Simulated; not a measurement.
# Counting the atoms in a cell of Ni

Ni, cubic, space group Im3̄m (No. 229); a = 2.756 Å. Cell and atoms were relaxed with PBEsol.

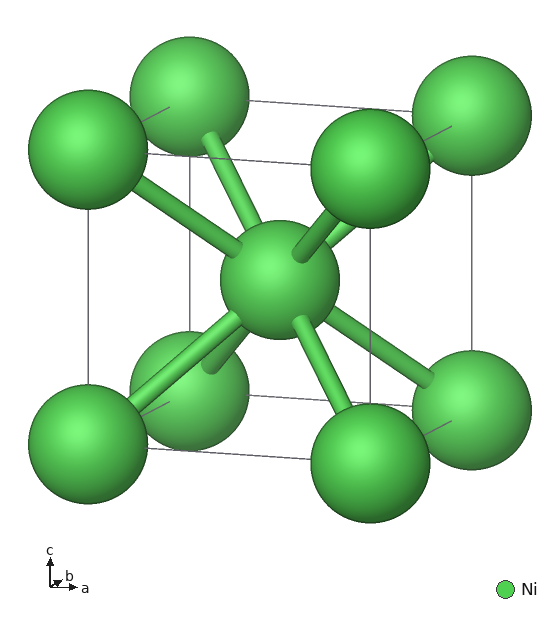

An atom on a face belongs half to this cell, one on an edge a quarter and one at a corner an eighth, since the neighbouring cells share it. That gives:

```
element        place  drawn  share of each  atoms
     Ni  at a corner      8            1/8      1
     Ni       inside      1              1      1
```

So the cell holds 2 Ni.

Its volume is 20.93 Å³ and the atoms in it weigh 117.39 u, so the density is 117.39 × 1.6605 / 20.93 = 9.32 g/cm³.

Ni normally takes another structure (Fm3̄m).

The underlying crystal structure is not the ambient form of Ni, or its cell was measured under non-ambient conditions.

Measured cost: 20 s on 4 threads of Arm Neoverse N1, shared host (cell relaxation, PBEsol, spin-polarised, Ni, 1 atom, k-mesh 24×24×24, cutoff 420 eV).
